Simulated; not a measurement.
# WC (septet): B2PLYP, RPA-PBE over vertical spin and charge gaps, def2-SVP

How well do these functionals follow the top wave-function level for WC (septet) over vertical spin and charge gaps?

Computed with an electronic-structure code, Gaussian basis. Level: def2-SVP, all electrons in the functionals, frozen cores in the correlation of double hybrids and RPA.

The runs, in order: B2PLYP, RPA-PBE, at charge 0, septet; charge 0, quintet; charge 0, nonet; charge 1, sextet; charge 1, octet.

13 further runs of the same task are left out: 2 that didn't finish, 11 set aside as unsound or not needed.

### Step 1. The geometry

The geometry is a PBE0/def2-TZVP stationary point (not a proven minimum). No spin-orbit coupling is included. Elements past krypton take def2 core potentials.

2 atoms, charge 0, spin multiplicity 7.

Atoms are counted from 1 here; the program's logs count them from 0.

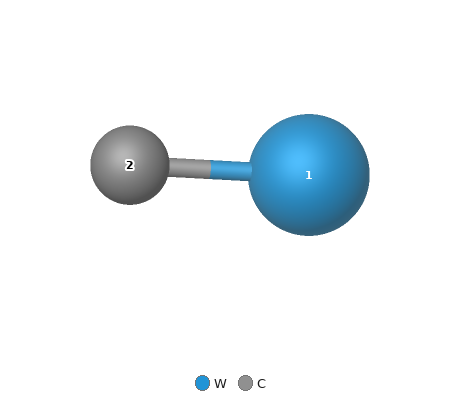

The geometry (tungsten blue, carbon grey); atoms are numbered from 1 in the order of the file.

No dispersion term is added.

The geometry shown and the zero of energy belong to the point charge 0, septet. The yardstick, UCCSD(T), and other wave-function levels (R restricted, U unrestricted, valence and pair active spaces) come from earlier runs.

### Step 2. B2PLYP, charge 0, septet

Input file in.yaml:

```yaml
crystal:
  periodic: [false, false, false]
  atoms:
    - {symbol: W, position_ang: [0.000000, 0.000000, 0.000000]}
    - {symbol: C, position_ang: [0.000000, 0.000000, 1.923200]}
basis:
  gaussian: {orbitals: def2-SVP}
magnetization: {spin_polarized: true, initial_magnetization: 6}
hamiltonian: {xc: {name: B2PLYP}}
correlation: {electrons: outside_noble_gas}
```

Command:

```
> dft run in.yaml --threads 1 --pin off --events-out ev --progress --plain --max-ram 2393MiB
```

What it wrote:

```text
Functional definition: B2PLYP
  name "B2PLYP"
  cite "Grimme, J. Chem. Phys. 124, 034108 (2006) doi:10.1063/1.2148954"
  cite "Becke, Phys. Rev. A 38, 3098 (1988) doi:10.1103/PhysRevA.38.3098"
  cite "Lee, Yang & Parr, Phys. Rev. B 37, 785 (1988) doi:10.1103/PhysRevB.37.785"
  parameter a = 0.53
  parameter c = 0.27
  exchange = (1 - a)*b88_x + a*exact_x
  correlation = (1 - c)*lyp_c + c*(mp2_os + mp2_ss)
463 factors; integrals over basis functions are off by at most 1.2e-3 eV
mean field evaluation 1: about -2842.3730 eV, gradient 1.6e1 eV
mean field evaluation 2: about -2842.5203 eV, gradient 1.6e1 eV
mean field evaluation 4: about -2843.8624 eV, gradient 4.7e0 eV
mean field evaluation 8: about -2844.0401 eV, gradient 4.3e-1 eV
mean field evaluation 16: about -2844.1169 eV, gradient 2.7e-2 eV
mean field evaluation 32: about -2844.1169 eV, gradient 7.1e-6 eV
mean field evaluation 64: about -2843.9738 eV, gradient 1.8e0 eV
mean field -2844.11694904 eV, -104.5193700657 hartree, gradient 7.1e-6 eV, S^2 12.192212; 6 other end points of the search recorded, 0 dependent functions left out
5 core orbitals not correlated: weight in the atoms' cores, before any rotation towards them, 0.998 or more for the frozen orbitals, at most 0.001 for the correlated occupied ones
reference -2844.11706394 eV, -104.5193742880 hartree; 8, 2 occupied and 33, 39 virtual orbitals, 463 factors
second order -6.08084371 eV of doubles, -0.00000000 eV of singles
Total energy: -2845.75889174 eV, -104.5797103469 hartree
```

Run time: 8 s. Hardware: 1 thread of Arm Neoverse V1, shared host.

From the report: ⟨S²⟩ of the determinant 12.192 (pure septet: 12.00).

### Step 3. B2PLYP, charge 0, quintet

Changes to in.yaml since step 2:

```diff
@@ -7,3 +7,3 @@
   gaussian: {orbitals: def2-SVP}
-magnetization: {spin_polarized: true, initial_magnetization: 6}
+magnetization: {spin_polarized: true, initial_magnetization: 4}
 hamiltonian: {xc: {name: B2PLYP}}
```

Same command.

What it wrote, shortened:

```text
Functional definition: B2PLYP
  name "B2PLYP"
  cite "Grimme, J. Chem. Phys. 124, 034108 (2006) doi:10.1063/1.2148954"
  cite "Becke, Phys. Rev. A 38, 3098 (1988) doi:10.1103/PhysRevA.38.3098"
  cite "Lee, Yang & Parr, Phys. Rev. B 37, 785 (1988) doi:10.1103/PhysRevB.37.785"
[...]
463 factors; integrals over basis functions are off by at most 1.2e-3 eV
[...]
mean field -2845.50006560 eV, -104.5701986617 hartree, gradient 1.8e-6 eV, S^2 6.672041; 12 other end points of the search recorded, 0 dependent functions left out
5 core orbitals not correlated: weight in the atoms' cores, before any rotation towards them, 0.998 or more for the frozen orbitals, at most 0.001 for the correlated occupied ones
reference -2845.50018103 eV, -104.5702029036 hartree; 7, 3 occupied and 34, 38 virtual orbitals, 463 factors
second order -7.44338746 eV of doubles, -0.00000000 eV of singles
Total energy: -2847.50989564 eV, -104.6440585534 hartree
```

Run time: 26 s. Hardware: 1 thread of Arm Neoverse V1, shared host.

From the report: ⟨S²⟩ of the determinant 6.672 (pure quintet: 6.00). The determinant is far from a pure spin state, so its energy mixes those of several spin states (harmless only where they are near-degenerate, as at dissociation).

From charge 0, septet: -40.4 kcal/mol.

### Step 4. B2PLYP, charge 0, nonet

Changes to in.yaml since step 3:

```diff
@@ -7,3 +7,3 @@
   gaussian: {orbitals: def2-SVP}
-magnetization: {spin_polarized: true, initial_magnetization: 4}
+magnetization: {spin_polarized: true, initial_magnetization: 8}
 hamiltonian: {xc: {name: B2PLYP}}
```

Same command.

What it wrote, shortened:

```text
Functional definition: B2PLYP
  name "B2PLYP"
  cite "Grimme, J. Chem. Phys. 124, 034108 (2006) doi:10.1063/1.2148954"
  cite "Becke, Phys. Rev. A 38, 3098 (1988) doi:10.1103/PhysRevA.38.3098"
  cite "Lee, Yang & Parr, Phys. Rev. B 37, 785 (1988) doi:10.1103/PhysRevB.37.785"
[...]
463 factors; integrals over basis functions are off by at most 1.2e-3 eV
[...]
mean field -2843.12367099 eV, -104.4828677704 hartree, gradient 1.2e-6 eV, S^2 20.003897; 2 other end points of the search recorded, 0 dependent functions left out
5 core orbitals not correlated: weight in the atoms' cores, before any rotation towards them, 0.997 or more for the frozen orbitals, at most 0.002 for the correlated occupied ones
reference -2843.12378709 eV, -104.4828720370 hartree; 9, 1 occupied and 32, 40 virtual orbitals, 463 factors
second order -4.22861401 eV of doubles, -0.00000000 eV of singles
Total energy: -2844.26551287 eV, -104.5248296856 hartree
```

Wall time 2.8 s (1 thread of Arm Neoverse V1, shared host).

From the report: ⟨S²⟩ of the determinant 20.004 (pure nonet: 20.00).

From charge 0, septet: +34.4 kcal/mol.

### Step 5. B2PLYP, charge 1, sextet

Changes to in.yaml since step 4:

```diff
@@ -7,3 +7,4 @@
   gaussian: {orbitals: def2-SVP}
-magnetization: {spin_polarized: true, initial_magnetization: 8}
+total_charge: 1
+magnetization: {spin_polarized: true, initial_magnetization: 5}
 hamiltonian: {xc: {name: B2PLYP}}
```

The command is unchanged.

What it wrote, shortened:

```text
Functional definition: B2PLYP
  name "B2PLYP"
  cite "Grimme, J. Chem. Phys. 124, 034108 (2006) doi:10.1063/1.2148954"
  cite "Becke, Phys. Rev. A 38, 3098 (1988) doi:10.1103/PhysRevA.38.3098"
  cite "Lee, Yang & Parr, Phys. Rev. B 37, 785 (1988) doi:10.1103/PhysRevB.37.785"
[...]
463 factors; integrals over basis functions are off by at most 1.2e-3 eV
[...]
mean field -2837.46152632 eV, -104.2747877918 hartree, gradient 9.6e-6 eV, S^2 9.012782; 5 other end points of the search recorded, 0 dependent functions left out
5 core orbitals not correlated: weight in the atoms' cores, before any rotation towards them, 0.998 or more for the frozen orbitals, at most 0.001 for the correlated occupied ones
reference -2837.46164330 eV, -104.2747920906 hartree; 7, 2 occupied and 34, 39 virtual orbitals, 463 factors
second order -6.14644930 eV of doubles, -0.00000000 eV of singles
Total energy: -2839.12118461 eV, -104.3357791088 hartree
```

Run time: 13 s. Hardware: 1 thread of Arm Neoverse V1, shared host.

From the report: ⟨S²⟩ of the determinant 9.013 (pure sextet: 8.75).

From charge 0, septet: +153.1 kcal/mol.

### Step 6. B2PLYP, charge 1, octet

Changes to in.yaml since step 5:

```diff
@@ -8,3 +8,3 @@
 total_charge: 1
-magnetization: {spin_polarized: true, initial_magnetization: 5}
+magnetization: {spin_polarized: true, initial_magnetization: 7}
 hamiltonian: {xc: {name: B2PLYP}}
```

The command is unchanged.

What it wrote, shortened:

```text
Functional definition: B2PLYP
  name "B2PLYP"
  cite "Grimme, J. Chem. Phys. 124, 034108 (2006) doi:10.1063/1.2148954"
  cite "Becke, Phys. Rev. A 38, 3098 (1988) doi:10.1103/PhysRevA.38.3098"
  cite "Lee, Yang & Parr, Phys. Rev. B 37, 785 (1988) doi:10.1103/PhysRevB.37.785"
[...]
463 factors; integrals over basis functions are off by at most 1.2e-3 eV
[...]
mean field -2836.38643592 eV, -104.2352789484 hartree, gradient 2.3e-6 eV, S^2 15.753219; 0 other end points of the search recorded, 0 dependent functions left out
5 core orbitals not correlated: weight in the atoms' cores, before any rotation towards them, 0.998 or more for the frozen orbitals, at most 0.001 for the correlated occupied ones
reference -2836.38655624 eV, -104.2352833699 hartree; 8, 1 occupied and 33, 40 virtual orbitals, 463 factors
second order -4.07197879 eV of doubles, -0.00000000 eV of singles
Total energy: -2837.48599051 eV, -104.2756868342 hartree
```

Run time: 2.6 s. Hardware: 1 thread of Arm Neoverse V1, shared host.

From the report: ⟨S²⟩ of the determinant 15.753 (pure octet: 15.75).

From charge 0, septet: +190.8 kcal/mol.

### Step 7. RPA-PBE, charge 0, septet

Input file in.yaml:

```yaml
crystal:
  periodic: [false, false, false]
  atoms:
    - {symbol: W, position_ang: [0.000000, 0.000000, 0.000000]}
    - {symbol: C, position_ang: [0.000000, 0.000000, 1.923200]}
basis:
  gaussian: {orbitals: def2-SVP}
magnetization: {spin_polarized: true, initial_magnetization: 6}
hamiltonian: {xc: {name: PBE}}
correlation: {method: rpa, electrons: outside_noble_gas}
```

Launched as before.

What it wrote, shortened:

```text
Functional definition: PBE
  name "PBE"
  cite "Perdew, Burke & Ernzerhof, Phys. Rev. Lett. 77, 3865 (1996) doi:10.1103/PhysRevLett.77.3865"
  parent pbe
[...]
463 factors; integrals over basis functions are off by at most 1.2e-3 eV
[...]
mean field -2852.44877809 eV, -104.8255591354 hartree, gradient 3.7e-7 eV, S^2 12.028971; 11 other end points of the search recorded, 0 dependent functions left out
5 core orbitals not correlated: weight in the atoms' cores, before any rotation towards them, 0.999 or more for the frozen orbitals, at most 0.001 for the correlated occupied ones
reference -2829.21804905 eV, -103.9718455899 hartree; 8, 2 occupied and 33, 39 virtual orbitals, 463 factors
Total energy: -2838.38384972 eV, -104.3086825514 hartree
```

Wall time 16 s (1 thread of Arm Neoverse V1, shared host).

From the report: ⟨S²⟩ of the determinant 12.029 (pure septet: 12.00).

### Step 8. RPA-PBE, charge 0, quintet

Changes to in.yaml since step 7:

```diff
@@ -7,3 +7,3 @@
   gaussian: {orbitals: def2-SVP}
-magnetization: {spin_polarized: true, initial_magnetization: 6}
+magnetization: {spin_polarized: true, initial_magnetization: 4}
 hamiltonian: {xc: {name: PBE}}
```

The command is unchanged.

What it wrote, shortened:

```text
Functional definition: PBE
  name "PBE"
  cite "Perdew, Burke & Ernzerhof, Phys. Rev. Lett. 77, 3865 (1996) doi:10.1103/PhysRevLett.77.3865"
  parent pbe
[...]
463 factors; integrals over basis functions are off by at most 1.2e-3 eV
[...]
mean field -2854.41630663 eV, -104.8978644757 hartree, gradient 1.0e-6 eV, S^2 6.095052; 14 other end points of the search recorded, 0 dependent functions left out
5 core orbitals not correlated: weight in the atoms' cores, before any rotation towards them, 0.999 or more for the frozen orbitals, at most 0.001 for the correlated occupied ones
reference -2829.28735337 eV, -103.9743924763 hartree; 7, 3 occupied and 34, 38 virtual orbitals, 463 factors
Total energy: -2840.31826885 eV, -104.3797711435 hartree
```

It took 17 s on 1 thread of Arm Neoverse V1, shared host.

From the report: ⟨S²⟩ of the determinant 6.095 (pure quintet: 6.00).

From charge 0, septet: -44.6 kcal/mol.

### Step 9. RPA-PBE, charge 0, nonet

Changes to in.yaml since step 8:

```diff
@@ -7,3 +7,3 @@
   gaussian: {orbitals: def2-SVP}
-magnetization: {spin_polarized: true, initial_magnetization: 4}
+magnetization: {spin_polarized: true, initial_magnetization: 8}
 hamiltonian: {xc: {name: PBE}}
```

Launched as before.

What it wrote, shortened:

```text
Functional definition: PBE
  name "PBE"
  cite "Perdew, Burke & Ernzerhof, Phys. Rev. Lett. 77, 3865 (1996) doi:10.1103/PhysRevLett.77.3865"
  parent pbe
[...]
463 factors; integrals over basis functions are off by at most 1.2e-3 eV
[...]
mean field -2850.66856250 eV, -104.7601374192 hartree, gradient 6.4e-6 eV, S^2 20.001979; 5 other end points of the search recorded, 0 dependent functions left out
5 core orbitals not correlated: weight in the atoms' cores, before any rotation towards them, 0.998 or more for the frozen orbitals, at most 0.001 for the correlated occupied ones
reference -2829.78951711 eV, -103.9928466537 hartree; 9, 1 occupied and 32, 40 virtual orbitals, 463 factors
Total energy: -2836.90494992 eV, -104.2543339863 hartree
```

It took 5.5 s on 1 thread of Arm Neoverse V1, shared host.

From the report: ⟨S²⟩ of the determinant 20.002 (pure nonet: 20.00).

From charge 0, septet: +34.1 kcal/mol.

### Step 10. RPA-PBE, charge 1, sextet

Changes to in.yaml since step 9:

```diff
@@ -7,3 +7,4 @@
   gaussian: {orbitals: def2-SVP}
-magnetization: {spin_polarized: true, initial_magnetization: 8}
+total_charge: 1
+magnetization: {spin_polarized: true, initial_magnetization: 5}
 hamiltonian: {xc: {name: PBE}}
```

The command is unchanged.

What it wrote, shortened:

```text
Functional definition: PBE
  name "PBE"
  cite "Perdew, Burke & Ernzerhof, Phys. Rev. Lett. 77, 3865 (1996) doi:10.1103/PhysRevLett.77.3865"
  parent pbe
[...]
463 factors; integrals over basis functions are off by at most 1.2e-3 eV
[...]
mean field -2845.65479758 eV, -104.5758849570 hartree, gradient 7.6e-8 eV, S^2 8.786981; 17 other end points of the search recorded, 0 dependent functions left out
5 core orbitals not correlated: weight in the atoms' cores, before any rotation towards them, 0.999 or more for the frozen orbitals, at most 0.001 for the correlated occupied ones
reference -2822.55439897 eV, -103.7269609659 hartree; 7, 2 occupied and 34, 39 virtual orbitals, 463 factors
Total energy: -2831.83308108 eV, -104.0679462443 hartree
```

Run time: 23 s. Hardware: 1 thread of Arm Neoverse V1, shared host.

From the report: ⟨S²⟩ of the determinant 8.787 (pure sextet: 8.75).

From charge 0, septet: +151.1 kcal/mol.

### Step 11. RPA-PBE, charge 1, octet

Changes to in.yaml since step 10:

```diff
@@ -8,3 +8,3 @@
 total_charge: 1
-magnetization: {spin_polarized: true, initial_magnetization: 5}
+magnetization: {spin_polarized: true, initial_magnetization: 7}
 hamiltonian: {xc: {name: PBE}}
```

Same command.

What it wrote, shortened:

```text
Functional definition: PBE
  name "PBE"
  cite "Perdew, Burke & Ernzerhof, Phys. Rev. Lett. 77, 3865 (1996) doi:10.1103/PhysRevLett.77.3865"
  parent pbe
[...]
463 factors; integrals over basis functions are off by at most 1.2e-3 eV
[...]
mean field -2843.72109030 eV, -104.5048225251 hartree, gradient 4.0e-7 eV, S^2 15.751635; 7 other end points of the search recorded, 0 dependent functions left out
5 core orbitals not correlated: weight in the atoms' cores, before any rotation towards them, 0.998 or more for the frozen orbitals, at most 0.001 for the correlated occupied ones
reference -2823.11284085 eV, -103.7474833266 hartree; 8, 1 occupied and 33, 40 virtual orbitals, 463 factors
Total energy: -2830.12918598 eV, -104.0053292544 hartree
```

Run time: 7.5 s. Hardware: 1 thread of Arm Neoverse V1, shared host.

From the report: ⟨S²⟩ of the determinant 15.752 (pure octet: 15.75).

From charge 0, septet: +190.4 kcal/mol.

### Step 12. The comparison

No level is safe as a reference over these points; UCCSD(T) serves as a yardstick only. It comes from earlier runs at the same points. Energies in kcal/mol, counted from charge 0, septet; blanks weren't run or aren't comparable.

| level | septet to quintet | septet to nonet | ionisation to the sextet cation | ionisation to the octet cation |
| --- | --- | --- | --- | --- |
| UCCSD(T) | -37.9 | 32.2 | 151.8 | 188.8 |
| B2PLYP | -40.4 | 34.4 | 153.1 | 190.8 |
| RPA-PBE | -44.6 | 34.1 | 151.1 | 190.4 |

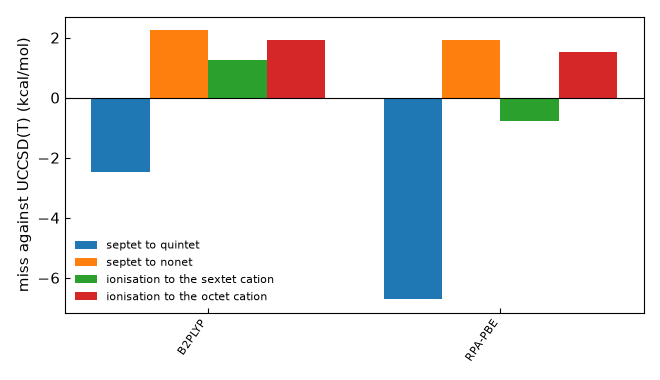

Misses of the gaps against UCCSD(T).

Largest miss and mean time a point (UCCSD(T) took 13 s a point; shared hosts):

| level | largest miss (kcal/mol) | where | time a point |
| --- | --- | --- | --- |
| B2PLYP | -2.5 | septet to quintet | 10 s |
| RPA-PBE | -6.7 | septet to quintet | 14 s |

### Step 13. What came out

| quantity | value |
| --- | --- |
| septet to quintet, UCCSD(T) | -37.9 kcal/mol |
| septet to nonet, UCCSD(T) | 32.2 kcal/mol |
| ionisation to the sextet cation, UCCSD(T) | 151.8 kcal/mol |
| ionisation to the octet cation, UCCSD(T) | 188.8 kcal/mol |
| largest miss, B2PLYP | -2.5 kcal/mol (septet to quintet) |
| largest miss, RPA-PBE | -6.7 kcal/mol (septet to quintet) |

**Reading.** Of the functionals, B2PLYP keep the smallest largest miss at the points compared (at most 2.5 kcal/mol) and RPA-PBE strays most (6.7 kcal/mol, at septet to quintet). B2PLYP clearly breaks the spin symmetry at some points (⟨S²⟩ up to 0.67 above the pure value), so energy there is bought with a mixed spin. Functionals and the yardstick converge differently with the basis, so part of each miss in def2-SVP is the basis. The yardstick itself may be off where one determinant is a poor start.
